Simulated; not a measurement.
# Phonons of Li₃ClO under compression and expansion

Li₃ClO, cubic, space group Pm3̄m (No. 221); a = 3.840 Å. Phonons computed with PBEsol in the unnamed code at this volume V and at 0.97 and 1.03 V.

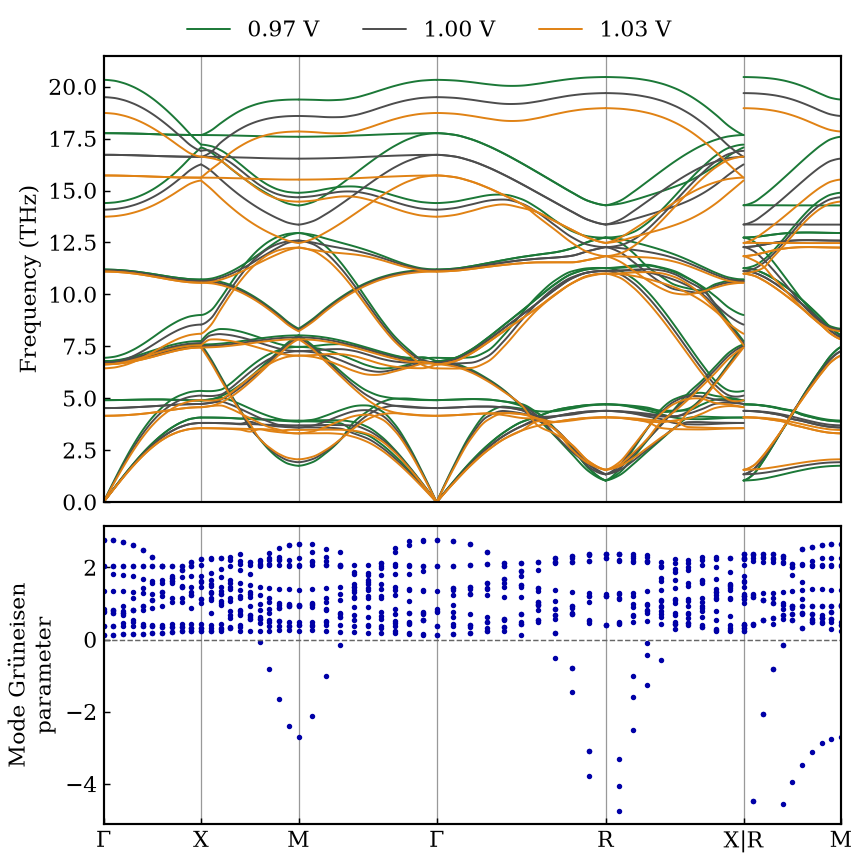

From 97 to 103 % of the volume the highest frequency goes from 20.46 THz to 18.96 THz. Not every branch softens on expansion: branch 2 between R and X, about 30 % of the way from R hardens. The lower panel gives the mode Grüneisen parameters, −d ln ω / d ln V, one dot for each branch and wavevector. Their median on this path is 1.12. The lowest, −6.7, is negative: that mode hardens when the crystal expands.

Measured cost of this study's runs, whether or not they are used above (unnamed code, Li3ClO, 5 atoms, k-mesh 6×6×6, cutoff 420 eV), all on 4 threads of Arm Neoverse V2, shared host:

| run | level | q-mesh | runs | wall time |
| --- | --- | --- | --- | --- |
| SCF | PBEsol | – | 4 | 0.53 to 3.2 s each |
| cell relaxation | PBEsol | – | 2 | 1.1 to 3.3 s each |
| SCF | PBEsol, spin-orbit | – | 1 | 1.9 s |
| DFPT phonons and Raman tensors | PBEsol | – | 1 | 44 s |
| DFPT phonons | PBEsol | 2×2×2 | 3 | 32 to 44 s each |
